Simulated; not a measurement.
# Phonon dispersion of AgBr

AgBr in the cubic space group Fm3̄m, with a = 5.995 Å. The plot shows phonons computed with RPBE from force constants that density-functional perturbation theory gave on 4 × 4 × 4 wavevectors (a plane-wave cutoff of 420 eV and 8 × 8 × 8 k-points), at the computed lattice constants.

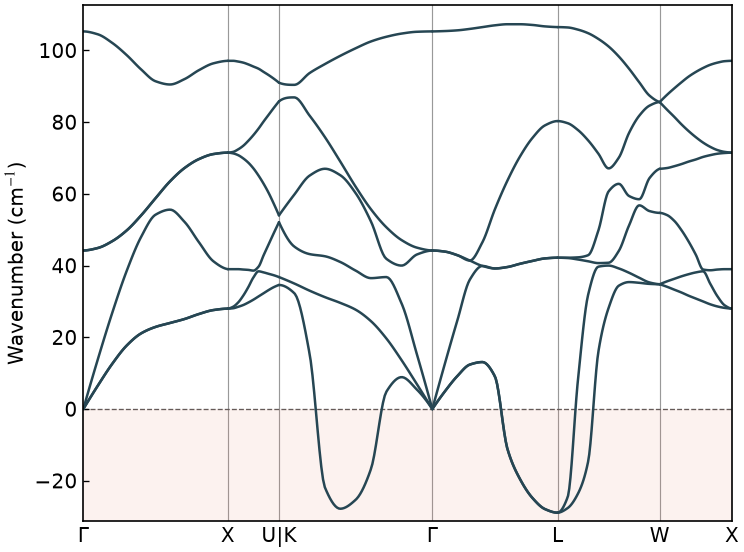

What lies below zero in the plot are imaginary frequencies. Two branches dip below zero; the softest mode has 28.9i cm⁻¹, at L. In the harmonic approximation the energy therefore falls when the atoms are displaced along that mode, so this structure of AgBr isn't a minimum of the energy with RPBE. In it Br has 100 % of the kinetic energy. Interpolated over the whole Brillouin zone, roughly 4 % of the modes are imaginary. Vibrations at finite temperature, which this calculation leaves out, can still hold such a structure together.

Measured cost: 61 s on 4 threads of Intel Xeon 6975P-C (Granite Rapids), shared host (DFPT phonons, RPBE, AgBr, 2 atoms, k-mesh 8×8×8, cutoff 420 eV, q-mesh 4×4×4).
